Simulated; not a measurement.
# SiH₃Br (singlet): B2PLYP, RKS PBE0, RPA-PBE over a scan of the distance Br1–H2 along a hydrogen transfer, cc-pVTZ

Aim: run SiH₃Br (singlet) with these functionals over a scan of the distance Br1–H2 along a hydrogen transfer, and hold them against the top wave-function level at the same points.

Computed with an electronic-structure code, Gaussian basis. Level: cc-pVTZ, all electrons in the functionals, frozen cores in the correlation of double hybrids and RPA.

To be run: B2PLYP, RKS PBE0, RPA-PBE, at 1.421 Å; 1.529 Å; 1.747 Å; 1.964 Å; 2.182 Å.

## (1) The geometry

The geometry derives from fragments relaxed apart (PBE0/def2-TZVP) and kept rigid, so it is no stationary point. A hydrogen atom is moved between rigid fragments. No spin-orbit coupling is included. The filled d shell of Br may be among the frozen orbitals whatever the setting's name suggests; the logs give the count.

5 atoms, charge 0, spin multiplicity 1.

Atoms are counted from 1 here; the program's logs count them from 0.

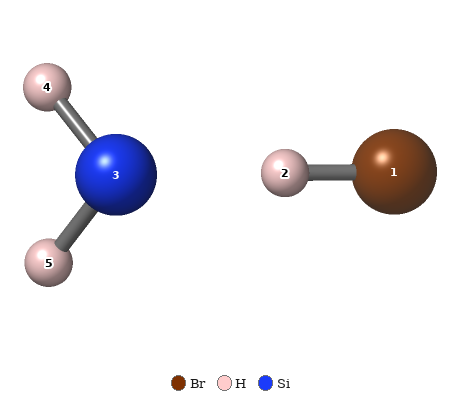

The structure; bromine brown, hydrogen pink, silicon blue; atoms are numbered from 1 in the order of the file.

No dispersion term is added.

The geometry shown and the zero of energy belong to the point 1.421 Å. The yardstick, UCCSD(T), and other wave-function levels (R restricted, U unrestricted, valence and pair active spaces) come from earlier runs.

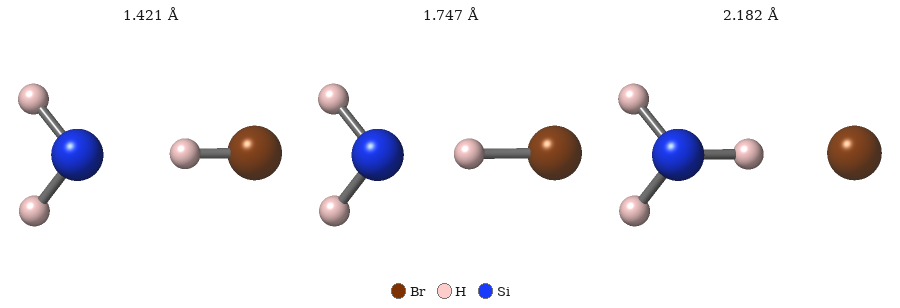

Three points of the scan; sticks are drawn by distance.

## (2) B2PLYP, 1.421 Å

Contents of in.yaml:

```yaml
crystal:
  periodic: [false, false, false]
  atoms:
    - {symbol: Br, position_ang: [-1.006124, 0.015876, 0.000000]}
    - {symbol: H, position_ang: [0.414476, 0.015876, 0.000000]}
    - {symbol: Si, position_ang: [2.615876, 0.015876, 0.000000]}
    - {symbol: H, position_ang: [3.228056, -0.858408, 1.090012]}
    - {symbol: H, position_ang: [3.228056, -0.858408, -1.090012]}
basis:
  gaussian: {orbitals: cc-pVTZ}
magnetization: {spin_polarized: true, initial_magnetization: 0}
hamiltonian: {xc: {name: B2PLYP}}
correlation: {electrons: outside_noble_gas}
```

Launch:

```console
$ dft run in.yaml --threads 1 --pin off --events-out ev --progress --plain --max-ram 2816MiB --backend cpu
```

The log of the run:

```text
Functional definition: B2PLYP
  name "B2PLYP"
  cite "Grimme, J. Chem. Phys. 124, 034108 (2006) doi:10.1063/1.2148954"
  cite "Becke, Phys. Rev. A 38, 3098 (1988) doi:10.1103/PhysRevA.38.3098"
  cite "Lee, Yang & Parr, Phys. Rev. B 37, 785 (1988) doi:10.1103/PhysRevB.37.785"
  parameter a = 0.53
  parameter c = 0.27
  exchange = (1 - a)*b88_x + a*exact_x
  correlation = (1 - c)*lyp_c + c*(mp2_os + mp2_ss)
711 factors; integrals over basis functions are off by at most 1.3e-3 eV
mean field evaluation 1: about -77954.2790 eV, gradient 6.8e0 eV
mean field evaluation 2: about -77954.3124 eV, gradient 6.8e0 eV
mean field evaluation 4: about -77954.6929 eV, gradient 1.1e0 eV
mean field evaluation 8: about -77954.6992 eV, gradient 2.3e-2 eV
mean field evaluation 16: about -77954.6993 eV, gradient 9.0e-5 eV
mean field evaluation 32: about -77954.7004 eV, gradient 2.5e-6 eV
mean field -77954.70040872 eV, -2864.7824004268 hartree, gradient 7.4e-6 eV, S^2 0.053154; 3 other end points of the search recorded, 0 dependent functions left out
19 core orbitals not correlated: weight in the atoms' cores, before any rotation towards them, 1.000 or more for the frozen orbitals, at most 0.000 for the correlated occupied ones
reference -77954.70055374 eV, -2864.7824057560 hartree; 7, 7 occupied and 93, 93 virtual orbitals, 711 factors
second order -9.67513198 eV of doubles, -0.00000000 eV of singles
Total energy: -77957.31283937 eV, -2864.8784054824 hartree
```

It took 14 s on 1 thread of AMD EPYC 7R13, shared host; peak memory 0.3 GiB.

From the report: ⟨S²⟩ of the determinant 0.053 (pure singlet: 0.00).

## (3) B2PLYP, 1.529 Å

Contents of in.yaml:

```yaml
crystal:
  periodic: [false, false, false]
  atoms:
    - {symbol: Br, position_ang: [-1.007108, 0.015876, 0.000000]}
    - {symbol: H, position_ang: [0.521892, 0.015876, 0.000000]}
    - {symbol: Si, position_ang: [2.614892, 0.015876, 0.000000]}
    - {symbol: H, position_ang: [3.227072, -0.858408, 1.090012]}
    - {symbol: H, position_ang: [3.227072, -0.858408, -1.090012]}
basis:
  gaussian: {orbitals: cc-pVTZ}
magnetization: {spin_polarized: true, initial_magnetization: 0}
hamiltonian: {xc: {name: B2PLYP}}
correlation: {electrons: outside_noble_gas}
```

The command is unchanged.

The log of the run:

```text
Functional definition: B2PLYP
  name "B2PLYP"
  cite "Grimme, J. Chem. Phys. 124, 034108 (2006) doi:10.1063/1.2148954"
  cite "Becke, Phys. Rev. A 38, 3098 (1988) doi:10.1103/PhysRevA.38.3098"
  cite "Lee, Yang & Parr, Phys. Rev. B 37, 785 (1988) doi:10.1103/PhysRevB.37.785"
  parameter a = 0.53
  parameter c = 0.27
  exchange = (1 - a)*b88_x + a*exact_x
  correlation = (1 - c)*lyp_c + c*(mp2_os + mp2_ss)
711 factors; integrals over basis functions are off by at most 1.3e-3 eV
mean field evaluation 1: about -77954.1240 eV, gradient 7.3e0 eV
mean field evaluation 2: about -77954.1578 eV, gradient 7.3e0 eV
mean field evaluation 4: about -77954.6213 eV, gradient 1.1e0 eV
mean field evaluation 8: about -77954.6287 eV, gradient 3.1e-2 eV
mean field evaluation 16: about -77954.6287 eV, gradient 1.2e-4 eV
mean field evaluation 32: about -77954.6334 eV, gradient 1.9e-6 eV
mean field -77954.63337189 eV, -2864.7799368687 hartree, gradient 1.9e-6 eV, S^2 0.107380; 3 other end points of the search recorded, 0 dependent functions left out
19 core orbitals not correlated: weight in the atoms' cores, before any rotation towards them, 1.000 or more for the frozen orbitals, at most 0.000 for the correlated occupied ones
reference -77954.63351692 eV, -2864.7799421985 hartree; 7, 7 occupied and 93, 93 virtual orbitals, 711 factors
second order -9.73655319 eV of doubles, -0.00000000 eV of singles
Total energy: -77957.26238628 eV, -2864.8765513656 hartree
```

It took 14 s on 1 thread of AMD EPYC 7R13, shared host; peak memory 0.3 GiB.

From the report: ⟨S²⟩ of the determinant 0.107 (pure singlet: 0.00).

From 1.421 Å: +4.9 kJ/mol.

## (4) B2PLYP, 1.747 Å

Contents of in.yaml:

```yaml
crystal:
  periodic: [false, false, false]
  atoms:
    - {symbol: Br, position_ang: [-1.009087, 0.015876, 0.000000]}
    - {symbol: H, position_ang: [0.737913, 0.015876, 0.000000]}
    - {symbol: Si, position_ang: [2.612913, 0.015876, 0.000000]}
    - {symbol: H, position_ang: [3.225093, -0.858408, 1.090012]}
    - {symbol: H, position_ang: [3.225093, -0.858408, -1.090012]}
basis:
  gaussian: {orbitals: cc-pVTZ}
magnetization: {spin_polarized: true, initial_magnetization: 0}
hamiltonian: {xc: {name: B2PLYP}}
correlation: {electrons: outside_noble_gas}
```

Launched as before.

The log of the run:

```text
Functional definition: B2PLYP
  name "B2PLYP"
  cite "Grimme, J. Chem. Phys. 124, 034108 (2006) doi:10.1063/1.2148954"
  cite "Becke, Phys. Rev. A 38, 3098 (1988) doi:10.1103/PhysRevA.38.3098"
  cite "Lee, Yang & Parr, Phys. Rev. B 37, 785 (1988) doi:10.1103/PhysRevB.37.785"
  parameter a = 0.53
  parameter c = 0.27
  exchange = (1 - a)*b88_x + a*exact_x
  correlation = (1 - c)*lyp_c + c*(mp2_os + mp2_ss)
711 factors; integrals over basis functions are off by at most 1.1e-3 eV
mean field evaluation 1: about -77953.2613 eV, gradient 9.5e0 eV
mean field evaluation 2: about -77953.2961 eV, gradient 9.5e0 eV
mean field evaluation 4: about -77954.2066 eV, gradient 1.1e0 eV
mean field evaluation 8: about -77954.2195 eV, gradient 1.4e-1 eV
mean field evaluation 16: about -77954.2200 eV, gradient 2.2e-4 eV
mean field evaluation 32: about -77954.2963 eV, gradient 2.1e-6 eV
mean field -77954.29628288 eV, -2864.7675490760 hartree, gradient 2.4e-6 eV, S^2 0.409943; 4 other end points of the search recorded, 0 dependent functions left out
19 core orbitals not correlated: weight in the atoms' cores, before any rotation towards them, 1.000 or more for the frozen orbitals, at most 0.000 for the correlated occupied ones
reference -77954.29642878 eV, -2864.7675544376 hartree; 7, 7 occupied and 93, 93 virtual orbitals, 711 factors
second order -9.61899804 eV of doubles, -0.00000000 eV of singles
Total energy: -77956.89355825 eV, -2864.8629971852 hartree
```

It took 14 s on 1 thread of AMD EPYC 7R13, shared host; peak memory 0.3 GiB.

From the report: ⟨S²⟩ of the determinant 0.410 (pure singlet: 0.00).

From 1.421 Å: +40.5 kJ/mol.

## (5) B2PLYP, 1.964 Å

Contents of in.yaml:

```yaml
crystal:
  periodic: [false, false, false]
  atoms:
    - {symbol: Br, position_ang: [-1.011058, 0.015876, 0.000000]}
    - {symbol: H, position_ang: [0.952942, 0.015876, 0.000000]}
    - {symbol: Si, position_ang: [2.610942, 0.015876, 0.000000]}
    - {symbol: H, position_ang: [3.223123, -0.858408, 1.090012]}
    - {symbol: H, position_ang: [3.223123, -0.858408, -1.090012]}
basis:
  gaussian: {orbitals: cc-pVTZ}
magnetization: {spin_polarized: true, initial_magnetization: 0}
hamiltonian: {xc: {name: B2PLYP}}
correlation: {electrons: outside_noble_gas}
```

Same command.

The log of the run:

```text
Functional definition: B2PLYP
  name "B2PLYP"
  cite "Grimme, J. Chem. Phys. 124, 034108 (2006) doi:10.1063/1.2148954"
  cite "Becke, Phys. Rev. A 38, 3098 (1988) doi:10.1103/PhysRevA.38.3098"
  cite "Lee, Yang & Parr, Phys. Rev. B 37, 785 (1988) doi:10.1103/PhysRevB.37.785"
  parameter a = 0.53
  parameter c = 0.27
  exchange = (1 - a)*b88_x + a*exact_x
  correlation = (1 - c)*lyp_c + c*(mp2_os + mp2_ss)
711 factors; integrals over basis functions are off by at most 1.3e-3 eV
mean field evaluation 1: about -77952.0555 eV, gradient 1.3e1 eV
mean field evaluation 2: about -77952.0898 eV, gradient 1.3e1 eV
mean field evaluation 4: about -77953.8288 eV, gradient 1.5e0 eV
mean field evaluation 8: about -77953.8601 eV, gradient 3.1e-1 eV
mean field evaluation 16: about -77953.8614 eV, gradient 9.3e-4 eV
mean field evaluation 32: about -77954.2339 eV, gradient 2.1e-3 eV
mean field evaluation 64: about -77954.2339 eV, gradient 9.1e-5 eV
mean field evaluation 96: about -77941.2844 eV, gradient 2.2e1 eV
mean field -77954.23388572 eV, -2864.7652560226 hartree, gradient 2.3e-6 eV, S^2 0.734000; 9 other end points of the search recorded, 0 dependent functions left out
19 core orbitals not correlated: weight in the atoms' cores, before any rotation towards them, 1.000 or more for the frozen orbitals, at most 0.000 for the correlated occupied ones
reference -77954.23403305 eV, -2864.7652614369 hartree; 7, 7 occupied and 93, 93 virtual orbitals, 711 factors
second order -9.19962938 eV of doubles, -0.00000000 eV of singles
Total energy: -77956.71793298 eV, -2864.8565430757 hartree
```

Wall time 21 s (1 thread of AMD EPYC 7R13, shared host); peak memory 0.35 GiB.

From the report: ⟨S²⟩ of the determinant 0.734 (pure singlet: 0.00). The determinant is far from a pure spin state, so its energy mixes those of several spin states (harmless only where they are near-degenerate, as at dissociation).

From 1.421 Å: +57.4 kJ/mol.

## (6) B2PLYP, 2.182 Å

Contents of in.yaml:

```yaml
crystal:
  periodic: [false, false, false]
  atoms:
    - {symbol: Br, position_ang: [-1.013037, 0.015876, 0.000000]}
    - {symbol: H, position_ang: [1.168963, 0.015876, 0.000000]}
    - {symbol: Si, position_ang: [2.608963, 0.015876, 0.000000]}
    - {symbol: H, position_ang: [3.221143, -0.858408, 1.090012]}
    - {symbol: H, position_ang: [3.221143, -0.858408, -1.090012]}
basis:
  gaussian: {orbitals: cc-pVTZ}
magnetization: {spin_polarized: true, initial_magnetization: 0}
hamiltonian: {xc: {name: B2PLYP}}
correlation: {electrons: outside_noble_gas}
```

Launched as before.

The log of the run:

```text
Functional definition: B2PLYP
  name "B2PLYP"
  cite "Grimme, J. Chem. Phys. 124, 034108 (2006) doi:10.1063/1.2148954"
  cite "Becke, Phys. Rev. A 38, 3098 (1988) doi:10.1103/PhysRevA.38.3098"
  cite "Lee, Yang & Parr, Phys. Rev. B 37, 785 (1988) doi:10.1103/PhysRevB.37.785"
  parameter a = 0.53
  parameter c = 0.27
  exchange = (1 - a)*b88_x + a*exact_x
  correlation = (1 - c)*lyp_c + c*(mp2_os + mp2_ss)
708 factors; integrals over basis functions are off by at most 1.3e-3 eV
mean field evaluation 1: about -77950.9972 eV, gradient 1.4e1 eV
mean field evaluation 2: about -77951.0294 eV, gradient 1.4e1 eV
mean field evaluation 4: about -77953.3818 eV, gradient 1.6e0 eV
mean field evaluation 8: about -77953.4405 eV, gradient 1.1e0 eV
mean field evaluation 16: about -77953.4535 eV, gradient 6.7e-3 eV
mean field evaluation 32: about -77954.1951 eV, gradient 1.7e-1 eV
mean field evaluation 64: about -77954.1967 eV, gradient 2.7e-4 eV
mean field evaluation 96: about -77953.7805 eV, gradient 4.3e0 eV
mean field evaluation 128: about -77953.5942 eV, gradient 5.6e-1 eV
mean field -77954.19666212 eV, -2864.7638880806 hartree, gradient 2.1e-6 eV, S^2 0.875881; 9 other end points of the search recorded, 0 dependent functions left out
19 core orbitals not correlated: weight in the atoms' cores, before any rotation towards them, 1.000 or more for the frozen orbitals, at most 0.000 for the correlated occupied ones
reference -77954.19681009 eV, -2864.7638935184 hartree; 7, 7 occupied and 93, 93 virtual orbitals, 708 factors
second order -8.85503000 eV of doubles, -0.00000000 eV of singles
Total energy: -77956.58766819 eV, -2864.8517559330 hartree
```

Run time: 22 s. Hardware: 1 thread of AMD EPYC 7R13, shared host; peak memory 0.38 GiB.

From the report: ⟨S²⟩ of the determinant 0.876 (pure singlet: 0.00). The determinant is far from a pure spin state, so its energy mixes those of several spin states (harmless only where they are near-degenerate, as at dissociation).

From 1.421 Å: +70.0 kJ/mol.

## (7) RKS PBE0, 1.421 Å

Contents of in.yaml:

```yaml
crystal:
  periodic: [false, false, false]
  atoms:
    - {symbol: Br, position_ang: [-1.006124, 0.015876, 0.000000]}
    - {symbol: H, position_ang: [0.414476, 0.015876, 0.000000]}
    - {symbol: Si, position_ang: [2.615876, 0.015876, 0.000000]}
    - {symbol: H, position_ang: [3.228056, -0.858408, 1.090012]}
    - {symbol: H, position_ang: [3.228056, -0.858408, -1.090012]}
basis:
  gaussian: {orbitals: cc-pVTZ}
hamiltonian: {xc: {name: PBE0}}
```

Same command.

The log of the run:

```text
Functional definition: PBE0
  name "PBE0"
  cite "Adamo & Barone, J. Chem. Phys. 110, 6158 (1999) doi:10.1063/1.478522"
  cite "Perdew, Burke & Ernzerhof, Phys. Rev. Lett. 77, 3865 (1996) doi:10.1103/PhysRevLett.77.3865"
  parent pbe
  parameter a = 0.25
  parameter kappa = 0.804
  parameter beta = 0.06672455060314922
  exchange = (1 - a)*pbe_x(kappa = kappa, mu = beta*pi^2/3) + a*exact_x
  correlation = pbe_c(beta = beta)
877 factors; their error is unknown
mean field evaluation 1: about -77959.8367 eV, gradient 1.1e1 eV
mean field evaluation 2: about -77960.1004 eV, gradient 6.5e0 eV
mean field evaluation 4: about -77960.2546 eV, gradient 2.9e-1 eV
mean field evaluation 8: about -77960.5105 eV, gradient 2.4e-2 eV
mean field evaluation 16: about -77960.5105 eV, gradient 1.9e-5 eV
mean field -77960.51051318 eV, -2864.9959178275 hartree, gradient 1.9e-5 eV, S^2 0.000000; 0 other end points of the search recorded, 0 dependent functions left out
reference -77960.51053827 eV, -2864.9959187495 hartree; 26, 26 occupied and 93, 93 virtual orbitals, 877 factors
Total energy: -77960.51053827 eV, -2864.9959187495 hartree
```

It took 1.7 s on 1 thread of AMD EPYC 7R13, shared host; peak memory 0.3 GiB.

## (8) RKS PBE0, 1.529 Å

Contents of in.yaml:

```yaml
crystal:
  periodic: [false, false, false]
  atoms:
    - {symbol: Br, position_ang: [-1.007108, 0.015876, 0.000000]}
    - {symbol: H, position_ang: [0.521892, 0.015876, 0.000000]}
    - {symbol: Si, position_ang: [2.614892, 0.015876, 0.000000]}
    - {symbol: H, position_ang: [3.227072, -0.858408, 1.090012]}
    - {symbol: H, position_ang: [3.227072, -0.858408, -1.090012]}
basis:
  gaussian: {orbitals: cc-pVTZ}
hamiltonian: {xc: {name: PBE0}}
```

Same command.

The log of the run:

```text
Functional definition: PBE0
  name "PBE0"
  cite "Adamo & Barone, J. Chem. Phys. 110, 6158 (1999) doi:10.1063/1.478522"
  cite "Perdew, Burke & Ernzerhof, Phys. Rev. Lett. 77, 3865 (1996) doi:10.1103/PhysRevLett.77.3865"
  parent pbe
  parameter a = 0.25
  parameter kappa = 0.804
  parameter beta = 0.06672455060314922
  exchange = (1 - a)*pbe_x(kappa = kappa, mu = beta*pi^2/3) + a*exact_x
  correlation = pbe_c(beta = beta)
877 factors; their error is unknown
mean field evaluation 1: about -77959.7737 eV, gradient 1.1e1 eV
mean field evaluation 2: about -77959.9608 eV, gradient 8.8e0 eV
mean field evaluation 4: about -77960.2417 eV, gradient 3.5e-1 eV
mean field evaluation 8: about -77960.4991 eV, gradient 2.6e-1 eV
mean field evaluation 16: about -77960.4992 eV, gradient 3.3e-5 eV
mean field -77960.49917664 eV, -2864.9955012172 hartree, gradient 3.3e-5 eV, S^2 0.000000; 0 other end points of the search recorded, 0 dependent functions left out
reference -77960.49920177 eV, -2864.9955021408 hartree; 26, 26 occupied and 93, 93 virtual orbitals, 877 factors
Total energy: -77960.49920177 eV, -2864.9955021408 hartree
```

It took 1.9 s on 1 thread of AMD EPYC 7R13, shared host.

From 1.421 Å: +1.1 kJ/mol.

## (9) RKS PBE0, 1.747 Å

Contents of in.yaml:

```yaml
crystal:
  periodic: [false, false, false]
  atoms:
    - {symbol: Br, position_ang: [-1.009087, 0.015876, 0.000000]}
    - {symbol: H, position_ang: [0.737913, 0.015876, 0.000000]}
    - {symbol: Si, position_ang: [2.612913, 0.015876, 0.000000]}
    - {symbol: H, position_ang: [3.225093, -0.858408, 1.090012]}
    - {symbol: H, position_ang: [3.225093, -0.858408, -1.090012]}
basis:
  gaussian: {orbitals: cc-pVTZ}
hamiltonian: {xc: {name: PBE0}}
```

The command is unchanged.

The log of the run:

```text
Functional definition: PBE0
  name "PBE0"
  cite "Adamo & Barone, J. Chem. Phys. 110, 6158 (1999) doi:10.1063/1.478522"
  cite "Perdew, Burke & Ernzerhof, Phys. Rev. Lett. 77, 3865 (1996) doi:10.1103/PhysRevLett.77.3865"
  parent pbe
  parameter a = 0.25
  parameter kappa = 0.804
  parameter beta = 0.06672455060314922
  exchange = (1 - a)*pbe_x(kappa = kappa, mu = beta*pi^2/3) + a*exact_x
  correlation = pbe_c(beta = beta)
877 factors; their error is unknown
mean field evaluation 1: about -77959.0693 eV, gradient 1.4e1 eV
mean field evaluation 2: about -77957.5824 eV, gradient 2.4e1 eV
mean field evaluation 4: about -77959.9512 eV, gradient 8.4e-1 eV
mean field evaluation 8: about -77960.2103 eV, gradient 9.7e-2 eV
mean field evaluation 16: about -77960.2104 eV, gradient 3.9e-5 eV
mean field -77960.21038848 eV, -2864.9848884480 hartree, gradient 3.9e-5 eV, S^2 0.000000; 0 other end points of the search recorded, 0 dependent functions left out
reference -77960.21041384 eV, -2864.9848893800 hartree; 26, 26 occupied and 93, 93 virtual orbitals, 877 factors
Total energy: -77960.21041384 eV, -2864.9848893800 hartree
```

It took 1.8 s on 1 thread of AMD EPYC 7R13, shared host; peak memory 0.3 GiB.

From 1.421 Å: +29.0 kJ/mol.

## (10) RKS PBE0, 1.964 Å

Contents of in.yaml:

```yaml
crystal:
  periodic: [false, false, false]
  atoms:
    - {symbol: Br, position_ang: [-1.011058, 0.015876, 0.000000]}
    - {symbol: H, position_ang: [0.952942, 0.015876, 0.000000]}
    - {symbol: Si, position_ang: [2.610942, 0.015876, 0.000000]}
    - {symbol: H, position_ang: [3.223123, -0.858408, 1.090012]}
    - {symbol: H, position_ang: [3.223123, -0.858408, -1.090012]}
basis:
  gaussian: {orbitals: cc-pVTZ}
hamiltonian: {xc: {name: PBE0}}
```

The command is unchanged.

The log of the run:

```text
Functional definition: PBE0
  name "PBE0"
  cite "Adamo & Barone, J. Chem. Phys. 110, 6158 (1999) doi:10.1063/1.478522"
  cite "Perdew, Burke & Ernzerhof, Phys. Rev. Lett. 77, 3865 (1996) doi:10.1103/PhysRevLett.77.3865"
  parent pbe
  parameter a = 0.25
  parameter kappa = 0.804
  parameter beta = 0.06672455060314922
  exchange = (1 - a)*pbe_x(kappa = kappa, mu = beta*pi^2/3) + a*exact_x
  correlation = pbe_c(beta = beta)
877 factors; their error is unknown
mean field evaluation 1: about -77957.8135 eV, gradient 1.8e1 eV
mean field evaluation 2: about -77937.0782 eV, gradient 6.4e1 eV
mean field evaluation 4: about -77959.6119 eV, gradient 3.7e0 eV
mean field evaluation 8: about -77959.9270 eV, gradient 2.9e-1 eV
mean field evaluation 16: about -77959.9271 eV, gradient 8.3e-6 eV
mean field -77959.92707574 eV, -2864.9744768968 hartree, gradient 8.3e-6 eV, S^2 0.000000; 0 other end points of the search recorded, 0 dependent functions left out
reference -77959.92710140 eV, -2864.9744778398 hartree; 26, 26 occupied and 93, 93 virtual orbitals, 877 factors
Total energy: -77959.92710140 eV, -2864.9744778398 hartree
```

Wall time 1.9 s (1 thread of AMD EPYC 7R13, shared host); peak memory 0.3 GiB.

From 1.421 Å: +56.3 kJ/mol.

## (11) RKS PBE0, 2.182 Å

Contents of in.yaml:

```yaml
crystal:
  periodic: [false, false, false]
  atoms:
    - {symbol: Br, position_ang: [-1.013037, 0.015876, 0.000000]}
    - {symbol: H, position_ang: [1.168963, 0.015876, 0.000000]}
    - {symbol: Si, position_ang: [2.608963, 0.015876, 0.000000]}
    - {symbol: H, position_ang: [3.221143, -0.858408, 1.090012]}
    - {symbol: H, position_ang: [3.221143, -0.858408, -1.090012]}
basis:
  gaussian: {orbitals: cc-pVTZ}
hamiltonian: {xc: {name: PBE0}}
```

Launched as before.

The log of the run:

```text
Functional definition: PBE0
  name "PBE0"
  cite "Adamo & Barone, J. Chem. Phys. 110, 6158 (1999) doi:10.1063/1.478522"
  cite "Perdew, Burke & Ernzerhof, Phys. Rev. Lett. 77, 3865 (1996) doi:10.1103/PhysRevLett.77.3865"
  parent pbe
  parameter a = 0.25
  parameter kappa = 0.804
  parameter beta = 0.06672455060314922
  exchange = (1 - a)*pbe_x(kappa = kappa, mu = beta*pi^2/3) + a*exact_x
  correlation = pbe_c(beta = beta)
877 factors; their error is unknown
mean field evaluation 1: about -77956.5044 eV, gradient 2.1e1 eV
mean field evaluation 2: about -77927.5238 eV, gradient 7.9e1 eV
mean field evaluation 4: about -77959.2588 eV, gradient 1.8e0 eV
mean field evaluation 8: about -77959.5292 eV, gradient 2.7e-1 eV
mean field evaluation 16: about -77959.5293 eV, gradient 7.8e-5 eV
mean field -77959.52929104 eV, -2864.9598585789 hartree, gradient 7.8e-5 eV, S^2 0.000000; 0 other end points of the search recorded, 0 dependent functions left out
reference -77959.52931698 eV, -2864.9598595321 hartree; 26, 26 occupied and 93, 93 virtual orbitals, 877 factors
Total energy: -77959.52931698 eV, -2864.9598595321 hartree
```

It took 1.9 s on 1 thread of AMD EPYC 7R13, shared host; peak memory 0.3 GiB.

From 1.421 Å: +94.7 kJ/mol.

[end of part 1 of 2]
